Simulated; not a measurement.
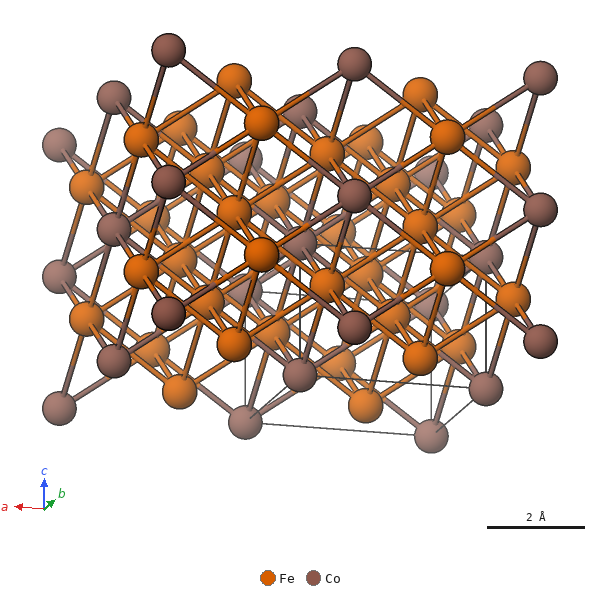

*The input geometry (ball-and-stick view of the cell of the calculation, repeated 2 × 2 × 2, seen at an oblique angle). An atom can appear more than once, as a periodic image.*

**Geometry relaxation, with input and output: Fe3Co (part 1 of 2)**

Fe3Co (4 atoms in the cell), computed with DFT PBEsol, scalar-relativistic, plane waves, PAW, spin-polarised.

The structure derives from a Materials Project entry. Figures and captions count atoms from 1; the log counts them from 0 in places.

Input file
```yaml
crystal:
  lattice:
    - [4.023579445, 0.0, 0.0]
    - [0.0, 4.023579445, 0.0]
    - [0.0, 0.0, 2.82770517]
  atoms:
    - { symbol: Fe, position: [0.5, 0.5, 0.0], spin: 2.49 }
    - { symbol: Fe, position: [0.5, 0.0, 0.5], spin: 2.83 }
    - { symbol: Fe, position: [0.0, 0.5, 0.5], spin: 2.83 }
    - { symbol: Co, position: [0.0, 0.0, 0.0], spin: 1.99 }
basis:
  ecutwfc: 420
kpoints:
  mp_grid: { grid: [6, 6, 8] }
hamiltonian:
  xc: pbesol
scf:
  occupations: { method: gaussian, width: 0.1 }
output:
  forces: true
  stress: true
  eigenvalues: true
  populations: true
magnetization:
  spin_polarized: true
relax:
  adjacent_minimum: "off"
  f_tol: 0.05
  max_steps: 80
  cell: { stress_tol: 0.5 }
```

Run on 2 threads of AMD EPYC (Zen 5), 16 GiB of memory available, shared host.

Launched with:
```bash
dft run input.yaml --threads 2 --pin off --max-ram 5120MiB --backend cpu --events-out ev --progress --plain --runs-dir out
```

The program's output
```
Engine: dft, x86_64-unknown-linux-gnu
Pseudopotentials: kind: paw
Pseudopotential: Fe, paw, valence charge 16, recommended cutoff 420 eV (normal), Fe.paw
Pseudopotential: Co, paw, valence charge 17, recommended cutoff 420 eV (normal), Co.paw
Functional definition: PBEsol
  exchange = pbesol_x
  correlation = pbesol_c
Crystal: 4 atoms, lattice volume = 45.778 Å³
Basis set: ecut = 420 eV, 913 PW (Γ), exchange–correlation on 54×54×40 points (8 copies of the dense FFT grid, shifted against one another)
Bands: 46, of which v1, the nominal top of the filled ones, is band 33 counted from 1 (32 counted from 0)
Symmetry: 16 space group operations
Space group: P4/mmm (ITA 123), of the structure as read, at distance tolerance 3.6e-5 Å
Magnetic group: BNS 123.339 (UNI 999), of the structure as read, at distance tolerance 3.6e-5 Å
k-points: 50 of 288
Non-local potential: Fe, projectors of the file, l = 0: 3, l = 1: 2, l = 2: 3, l = 3: 1
Non-local potential: Co, projectors of the file, l = 0: 3, l = 1: 2, l = 2: 3, l = 3: 1
PAW form: soft (Blöchl's): semilocal exchange-correlation on the pseudo side does not see the compensation charge
PAW frozen core: Fe, regenerated for the run's functional, and the local potential with it (the file was generated under x = pbe(κ = 0.804, μ = 0.2195149727645171), c = pbe(β = 0.06672455060314922))
PAW frozen core: Co, regenerated for the run's functional, and the local potential with it (the file was generated under x = pbe(κ = 0.804, μ = 0.2195149727645171), c = pbe(β = 0.06672455060314922))
PAW one-centre angular grid: Fe, 590 points (default); XC on 64 Gauss nodes
PAW one-centre angular grid: Co, 590 points (default); XC on 64 Gauss nodes
Initial density: superposition of atomic densities (chi_scale 0.1, normalization cell)
Starting moments: Σ|m| = 10.14 μB on 4 of 4 sites
Initial wavefunctions: pseudopotential atomic-orbital guess
Functional: x = pbesol(κ = 0.804, μ = 0.12345679012345678), c = pbesol(β = 0.046)
SCF iter   1: F=—  HF=-18439.627723 eV  |F-HF|=—  |Δ(HF+E_count)|=         —  Δρ=9.23e-2 (↑5.48e-2 ↓9.23e-2)  dr2=5.78e0  dr2_m=3.32e-1  M=9.327 μB ∫|m|=9.473 μB  β_m=0.30  ethr=3.10e-3  ⟨swp⟩=5.3  Hψ=14693  notcnv=0  defer=59
Mixer restart at iter 1: flushing history
preconditioner: auto → Kerker (q_TF=auto, 2.892 Å⁻¹)  [metal: Δε(μ)=0.006 eV  Ē_g=8.596 eV  σ=0.100 eV  W_gap=0.03  n_scr=18 (ndim 8)  ℏωp=31.5 eV  f_vac=0.000  D(μ)=2.75/eV (n_scr^D=30)]
spin=Collinear: Kerker preconditioning applied to the charge; magnetization (m = ρ↑ − ρ↓) channel mixes plain (no charge-response kernel on spin).
SCF iter   2: F=—  HF=-18437.715665 eV  |F-HF|=—  |Δ(HF+E_count)|=    1.91e0  Δρ=4.70e-2 (↑1.27e-2 ↓4.70e-2)  dr2=6.96e-1  dr2_m=2.81e-1  M=9.451 μB ∫|m|=9.659 μB  β_m=0.38  ethr=3.10e-3  ⟨swp⟩=2.4  Hψ=7822  notcnv=0  defer=450
SCF iter   3: F=—  HF=-18438.533133 eV  |F-HF|=—  |Δ(HF+E_count)|=   8.17e-1  Δρ=1.85e-2 (↑1.85e-2 ↓1.75e-2)  dr2=3.05e-2  dr2_m=1.17e-1  M=9.454 μB ∫|m|=9.750 μB  β_m=0.61  ethr=1.07e-3  ⟨swp⟩=2.1  Hψ=6007  notcnv=0  defer=450
SCF iter   4: F=—  HF=-18439.443863 eV  |F-HF|=—  |Δ(HF+E_count)|=         —  Δρ=1.50e-2 (↑1.34e-2 ↓1.50e-2)  dr2=1.71e-1  dr2_m=2.09e-2  M=9.347 μB ∫|m|=9.761 μB  β_m=0.61  ethr=4.69e-5  ⟨swp⟩=2.3  Hψ=9087  notcnv=0  defer=451
Mixer restart at iter 4: flushing history
SCF iter   5: F=—  HF=-18439.559178 eV  |F-HF|=—  |Δ(HF+E_count)|=   1.15e-1  Δρ=7.57e-3 (↑7.57e-3 ↓4.18e-3)  dr2=2.59e-2  dr2_m=2.81e-3  M=9.306 μB ∫|m|=9.749 μB  β_m=0.59  ethr=4.69e-5  ⟨swp⟩=2.1  Hψ=9223  notcnv=0  defer=455
SCF iter   6: F=—  HF=-18439.562542 eV  |F-HF|=—  |Δ(HF+E_count)|=   3.36e-3  Δρ=5.80e-3 (↑3.63e-3 ↓5.80e-3)  dr2=2.68e-2  dr2_m=1.76e-3  M=9.277 μB ∫|m|=9.737 μB  β_m=0.64  ethr=3.99e-5  ⟨swp⟩=2.0  Hψ=9072  notcnv=0  defer=465
SCF iter   7: F=—  HF=-18439.568773 eV  |F-HF|=—  |Δ(HF+E_count)|=   6.23e-3  Δρ=1.33e-3 (↑1.13e-3 ↓1.33e-3)  dr2=1.72e-3  dr2_m=8.70e-5  M=9.256 μB ∫|m|=9.736 μB  β_m=0.69  ethr=3.99e-5  ⟨swp⟩=2.0  Hψ=6738  notcnv=0  defer=458
SCF iter   8: F=—  HF=-18439.568983 eV  |F-HF|=—  |Δ(HF+E_count)|=   2.10e-4  Δρ=1.59e-3 (↑1.43e-3 ↓1.59e-3)  dr2=1.38e-3  dr2_m=2.60e-4  M=9.248 μB ∫|m|=9.729 μB  β_m=0.69  ethr=2.64e-6  ⟨swp⟩=2.3  Hψ=7108  notcnv=0  defer=461
SCF iter   9: F=—  HF=-18439.568928 eV  |F-HF|=—  |Δ(HF+E_count)|=   5.51e-5  Δρ=5.76e-4 (↑5.76e-4 ↓4.27e-4)  dr2=2.67e-4  dr2_m=4.23e-5  M=9.257 μB ∫|m|=9.735 μB  β_m=0.82  ethr=2.12e-6  ⟨swp⟩=2.0  Hψ=7895  notcnv=0  defer=462
SCF iter  10: F=—  HF=-18439.568996 eV  |F-HF|=—  |Δ(HF+E_count)|=   6.75e-5  Δρ=2.23e-4 (↑7.64e-5 ↓2.23e-4)  dr2=1.95e-5  dr2_m=3.19e-6  M=9.252 μB ∫|m|=9.733 μB  β_m=0.84  ethr=4.11e-7  ⟨swp⟩=2.0  Hψ=6060  notcnv=0  defer=465
SCF iter  11: F=—  HF=-18439.569001 eV  |F-HF|=—  |Δ(HF+E_count)|=   5.58e-6  Δρ=1.47e-4 (↑5.73e-5 ↓1.47e-4)  dr2=1.19e-5  dr2_m=1.14e-6  M=9.252 μB ∫|m|=9.733 μB  β_m=0.92  ethr=3.00e-8  ⟨swp⟩=1.9  Hψ=5600  notcnv=0  defer=465
SCF iter  12: F=—  HF=-18439.569003 eV  |F-HF|=—  |Δ(HF+E_count)|=   1.52e-6  Δρ=6.73e-5 (↑6.73e-5 ↓3.63e-5)  dr2=3.11e-6  dr2_m=2.15e-7  M=9.252 μB ∫|m|=9.733 μB  β_m=0.68  ethr=1.83e-8  ⟨swp⟩=2.2  Hψ=6635  notcnv=0  defer=465
SCF iter  13: F=—  HF=-18439.569002 eV  |F-HF|=—  |Δ(HF+E_count)|=   6.19e-7  Δρ=1.59e-5 (↑1.59e-5 ↓9.60e-6)  dr2=1.33e-7  dr2_m=3.63e-8  M=9.252 μB ∫|m|=9.733 μB  β_m=0.78  ethr=4.79e-9  ⟨swp⟩=2.0  Hψ=6572  notcnv=0  defer=465
SCF iter  14: F=—  HF=-18439.569002 eV  |F-HF|=—  |Δ(HF+E_count)|=   6.52e-8  Δρ=8.30e-6 (↑8.30e-6 ↓3.25e-6)  dr2=4.12e-8  dr2_m=3.43e-9  M=9.252 μB ∫|m|=9.733 μB  β_m=0.79  ethr=2.05e-10  ⟨swp⟩=2.2  Hψ=5692  notcnv=0  defer=465
SCF iter  15: F=-18439.569002 eV  HF=-18439.569002 eV  |F-HF|=5.00e-8  |Δ(HF+E_count)|=   2.98e-9  Δρ=9.07e-6 (↑2.55e-6 ↓9.07e-6)  dr2=5.43e-8  dr2_m=4.72e-9  M=9.252 μB ∫|m|=9.733 μB  ethr=6.34e-11  ⟨swp⟩=7.0  Hψ=18526  notcnv=0
SCF 1 converged in 15 iterations: F = -18439.569002 eV  dr2 = 5.43e-8
  greatest PAW one-centre occupation: 1.002 electrons in one spin orbital (limit 2), on the Fe atom at site 2 (counted from 0), in its partial waves of l = 1
relax step   1: F+E_penalty+E_count = -18439.56900207 eV  Δ(F+E_penalty+E_count) = +0.000e0 eV  max|allowed force component| = 5.916e-29 eV/Å  Δτ_max = 0.0000 Å  P = -7.538 GPa  Ω = 45.778 Å³  (15 SCF iters, dr2 threshold 1.00e-7 eV, accepted)
Crystal: 4 atoms, lattice volume = 44.708 Å³
Basis set: ecut = 420 eV, 889 PW (Γ), exchange–correlation on 54×54×40 points (8 copies of the dense FFT grid, shifted against one another)
Initial density: handed on by an earlier stage of this run
Starting moments: Σ|m| = 10.14 μB on 4 of 4 sites; this step starts from the density that it was given
Initial wavefunctions: those handed on with the density
iter 1 solved again at ethr=3.81e-5 eV; its pass at ethr=3.10e-3 eV (dr2=2.48e-2 eV) is discarded
SCF iter   1: F=—  HF=-18439.612040 eV  |F-HF|=—  |Δ(HF+E_count)|=         —  Δρ=9.34e-3 (↑9.34e-3 ↓3.27e-3)  dr2=2.53e-2  dr2_m=1.15e-2  M=9.129 μB ∫|m|=9.566 μB  β_m=0.30  ethr=3.81e-5  ⟨swp⟩=1.4  Hψ=18954  notcnv=0
preconditioner: auto → Kerker (q_TF=auto, 2.904 Å⁻¹)  [metal: Δε(μ)=0.004 eV  Ē_g=8.952 eV  σ=0.100 eV  W_gap=0.02  n_scr=18 (ndim 8)  ℏωp=31.9 eV  f_vac=0.000  D(μ)=2.93/eV (n_scr^D=30)]
spin=Collinear: Kerker preconditioning applied to the charge; magnetization (m = ρ↑ − ρ↓) channel mixes plain (no charge-response kernel on spin).
SCF iter   2: F=—  HF=-18439.602404 eV  |F-HF|=—  |Δ(HF+E_count)|=   9.64e-3  Δρ=4.51e-3 (↑4.51e-3 ↓2.13e-3)  dr2=4.74e-3  dr2_m=3.74e-3  M=9.142 μB ∫|m|=9.582 μB  β_m=0.43  ethr=3.81e-5  ⟨swp⟩=2.3  Hψ=6438  notcnv=0
SCF iter   3: F=—  HF=-18439.602128 eV  |F-HF|=—  |Δ(HF+E_count)|=   2.75e-4  Δρ=1.20e-3 (↑9.25e-4 ↓1.20e-3)  dr2=1.19e-4  dr2_m=3.75e-4  M=9.141 μB ∫|m|=9.587 μB  β_m=0.61  ethr=7.29e-6  ⟨swp⟩=1.9  Hψ=5218  notcnv=0
SCF iter   4: F=—  HF=-18439.605076 eV  |F-HF|=—  |Δ(HF+E_count)|=   2.95e-3  Δρ=9.16e-4 (↑3.58e-4 ↓9.16e-4)  dr2=4.11e-4  dr2_m=5.17e-5  M=9.127 μB ∫|m|=9.579 μB  β_m=0.80  ethr=1.84e-7  ⟨swp⟩=2.0  Hψ=7894  notcnv=0
SCF iter   5: F=—  HF=-18439.606225 eV  |F-HF|=—  |Δ(HF+E_count)|=   1.15e-3  Δρ=4.35e-4 (↑3.16e-4 ↓4.35e-4)  dr2=1.38e-4  dr2_m=2.27e-5  M=9.115 μB ∫|m|=9.569 μB  β_m=0.90  ethr=1.84e-7  ⟨swp⟩=2.0  Hψ=7876  notcnv=0
SCF iter   6: F=—  HF=-18439.606408 eV  |F-HF|=—  |Δ(HF+E_count)|=   1.84e-4  Δρ=4.82e-4 (↑4.82e-4 ↓1.29e-4)  dr2=5.68e-5  dr2_m=2.01e-5  M=9.104 μB ∫|m|=9.560 μB  β_m=0.83  ethr=1.84e-7  ⟨swp⟩=2.0  Hψ=7777  notcnv=0
SCF iter   7: F=—  HF=-18439.606380 eV  |F-HF|=—  |Δ(HF+E_count)|=   2.81e-5  Δρ=8.80e-5 (↑8.80e-5 ↓7.52e-5)  dr2=2.56e-6  dr2_m=1.78e-6  M=9.107 μB ∫|m|=9.562 μB  β_m=0.92  ethr=8.74e-8  ⟨swp⟩=2.1  Hψ=6627  notcnv=0
SCF iter   8: F=—  HF=-18439.606382 eV  |F-HF|=—  |Δ(HF+E_count)|=   1.96e-6  Δρ=4.43e-5 (↑4.43e-5 ↓2.08e-5)  dr2=8.66e-7  dr2_m=1.54e-7  M=9.106 μB ∫|m|=9.561 μB  β_m=0.70  ethr=3.93e-9  ⟨swp⟩=2.0  Hψ=7571  notcnv=0
SCF iter   9: F=—  HF=-18439.606382 eV  |F-HF|=—  |Δ(HF+E_count)|=   1.97e-7  Δρ=1.38e-5 (↑9.20e-6 ↓1.38e-5)  dr2=1.91e-7  dr2_m=4.03e-9  M=9.106 μB ∫|m|=9.561 μB  β_m=0.85  ethr=1.33e-9  ⟨swp⟩=2.1  Hψ=6353  notcnv=0
SCF iter  10: F=—  HF=-18439.606382 eV  |F-HF|=—  |Δ(HF+E_count)|=   2.98e-7  Δρ=1.46e-5 (↑5.31e-6 ↓1.46e-5)  dr2=1.88e-7  dr2_m=1.02e-8  M=9.106 μB ∫|m|=9.561 μB  β_m=0.93  ethr=2.94e-10  ⟨swp⟩=2.0  Hψ=5718  notcnv=0
SCF iter  11: F=—  HF=-18439.606383 eV  |F-HF|=—  |Δ(HF+E_count)|=   1.25e-7  Δρ=6.87e-6 (↑4.54e-6 ↓6.87e-6)  dr2=7.30e-8  dr2_m=2.56e-9  M=9.106 μB ∫|m|=9.561 μB  β_m=0.96  ethr=2.89e-10  ⟨swp⟩=2.0  Hψ=6090  notcnv=0
SCF iter  12: F=-18439.606382 eV  HF=-18439.606383 eV  |F-HF|=1.57e-7  |Δ(HF+E_count)|=   3.84e-8  Δρ=1.29e-5 (↑5.74e-6 ↓1.29e-5)  dr2=1.62e-7  dr2_m=7.71e-9  M=9.106 μB ∫|m|=9.561 μB  ethr=1.12e-10  ⟨swp⟩=1.9  Hψ=12551  notcnv=0
the search or the solves at the SCF's close seem to have found levels that the self-consistency loop had missed (the run counts 1). By its estimate they hold under 1e-12 electrons; where the run keeps them, the occupations were computed again with them
SCF 2 converged in 12 iterations: F = -18439.606382 eV  dr2 = 1.62e-7
relax step   2: F+E_penalty+E_count = -18439.60638241 eV  Δ(F+E_penalty+E_count) = -3.738e-2 eV  max|allowed force component| = 2.398e-28 eV/Å  Δτ_max = 0.0000 Å  P = -3.315 GPa  Ω = 44.708 Å³  energy of the carried Pulay correction = +8.517e-4 eV  (12 SCF iters, dr2 threshold 4.00e-7 eV, accepted)
Crystal: 4 atoms, lattice volume = 43.902 Å³
Basis set: ecut = 420 eV, 865 PW (Γ), exchange–correlation on 54×54×40 points (8 copies of the dense FFT grid, shifted against one another)
iter 1 solved again at ethr=2.49e-5 eV; its pass at ethr=3.10e-3 eV (dr2=1.62e-2 eV) is discarded
SCF iter   1: F=—  HF=-18439.618526 eV  |F-HF|=—  |Δ(HF+E_count)|=         —  Δρ=7.94e-3 (↑7.94e-3 ↓2.75e-3)  dr2=1.59e-2  dr2_m=8.78e-3  M=8.998 μB ∫|m|=9.418 μB  β_m=0.65  ethr=2.49e-5  ⟨swp⟩=1.3  Hψ=18928  notcnv=0
preconditioner: auto → none  [metal: Δε(μ)=0.006 eV  Ē_g=9.092 eV  σ=0.100 eV  W_gap=0.04  n_scr=4 (ndim 8)  ℏωp=32.2 eV  f_vac=0.000  D(μ)=2.92/eV (n_scr^D=30)]
SCF iter   2: F=—  HF=-18439.616900 eV  |F-HF|=—  |Δ(HF+E_count)|=   1.63e-3  Δρ=5.58e-3 (↑5.58e-3 ↓3.61e-3)  dr2=2.00e-2  dr2_m=4.61e-4  M=9.045 μB ∫|m|=9.477 μB  β_m=0.34  ethr=2.45e-5  ⟨swp⟩=2.0  Hψ=9190  notcnv=0
SCF iter   3: F=—  HF=-18439.611948 eV  |F-HF|=—  |Δ(HF+E_count)|=   4.95e-3  Δρ=1.60e-3 (↑1.42e-3 ↓1.60e-3)  dr2=3.12e-5  dr2_m=8.90e-4  M=9.013 μB ∫|m|=9.440 μB  β_m=0.62  ethr=2.45e-5  ⟨swp⟩=2.5  Hψ=8298  notcnv=0
SCF iter   4: F=—  HF=-18439.614447 eV  |F-HF|=—  |Δ(HF+E_count)|=   2.50e-3  Δρ=5.77e-4 (↑3.62e-4 ↓5.77e-4)  dr2=2.00e-4  dr2_m=2.99e-5  M=8.997 μB ∫|m|=9.428 μB  β_m=0.74  ethr=4.81e-8  ⟨swp⟩=2.4  Hψ=8548  notcnv=0
SCF iter   5: F=—  HF=-18439.614943 eV  |F-HF|=—  |Δ(HF+E_count)|=   4.97e-4  Δρ=8.24e-4 (↑8.24e-4 ↓2.81e-4)  dr2=3.36e-4  dr2_m=3.79e-5  M=8.991 μB ∫|m|=9.424 μB  β_m=0.74  ethr=4.81e-8  ⟨swp⟩=2.6  Hψ=8247  notcnv=0
SCF iter   6: F=—  HF=-18439.614928 eV  |F-HF|=—  |Δ(HF+E_count)|=   1.57e-5  Δρ=1.00e-4 (↑5.13e-5 ↓1.00e-4)  dr2=5.45e-6  dr2_m=9.36e-7  M=8.987 μB ∫|m|=9.420 μB  β_m=0.75  ethr=4.81e-8  ⟨swp⟩=2.1  Hψ=7965  notcnv=0  defer=1
SCF iter   7: F=—  HF=-18439.614942 eV  |F-HF|=—  |Δ(HF+E_count)|=   1.39e-5  Δρ=9.49e-5 (↑9.49e-5 ↓3.21e-5)  dr2=5.76e-6  dr2_m=4.59e-7  M=8.986 μB ∫|m|=9.420 μB  β_m=0.57  ethr=8.38e-9  ⟨swp⟩=2.0  Hψ=7914  notcnv=0  defer=1
SCF iter   8: F=—  HF=-18439.614941 eV  |F-HF|=—  |Δ(HF+E_count)|=   1.75e-7  Δρ=1.74e-5 (↑1.74e-5 ↓1.21e-5)  dr2=7.83e-8  dr2_m=6.87e-8  M=8.985 μB ∫|m|=9.419 μB  β_m=0.61  ethr=8.38e-9  ⟨swp⟩=2.1  Hψ=6049  notcnv=0  defer=1
SCF iter   9: F=—  HF=-18439.614942 eV  |F-HF|=—  |Δ(HF+E_count)|=   6.11e-7  Δρ=7.05e-6 (↑7.05e-6 ↓4.89e-6)  dr2=1.09e-8  dr2_m=1.11e-8  M=8.985 μB ∫|m|=9.419 μB  β_m=0.69  ethr=1.20e-10  ⟨swp⟩=2.0  Hψ=7506  notcnv=0  defer=1
SCF iter  10: F=—  HF=-18439.614942 eV  |F-HF|=—  |Δ(HF+E_count)|=   6.87e-8  Δρ=3.80e-6 (↑3.80e-6 ↓3.32e-6)  dr2=1.48e-9  dr2_m=4.60e-9  M=8.985 μB ∫|m|=9.419 μB  β_m=0.85  ethr=1.68e-11  ⟨swp⟩=2.0  Hψ=7636  notcnv=0  defer=1
SCF iter  11: F=-18439.614942 eV  HF=-18439.614942 eV  |F-HF|=6.50e-8  |Δ(HF+E_count)|=   2.34e-8  Δρ=8.01e-6 (↑8.01e-6 ↓5.94e-6)  dr2=6.96e-8  dr2_m=7.94e-10  M=8.985 μB ∫|m|=9.419 μB  ethr=2.28e-12  ⟨swp⟩=2.5  Hψ=15840  notcnv=0
SCF 3 converged in 11 iterations: F = -18439.614942 eV  dr2 = 6.96e-8
relax step   3: F+E_penalty+E_count = -18439.61494210 eV  Δ(F+E_penalty+E_count) = -8.560e-3 eV  max|allowed force component| = 4.970e-29 eV/Å  Δτ_max = 0.0000 Å  P = +0.231 GPa  Ω = 43.902 Å³  energy of the carried Pulay correction = +1.506e-3 eV  (11 SCF iters, dr2 threshold 4.00e-7 eV, accepted)
Initial wavefunctions: pseudopotential atomic-orbital guess (no wavefunctions were taken with the density)
iter 1 solved again at ethr=2.09e-8 eV; its pass at ethr=3.10e-3 eV (dr2=1.36e-5 eV) is discarded
```
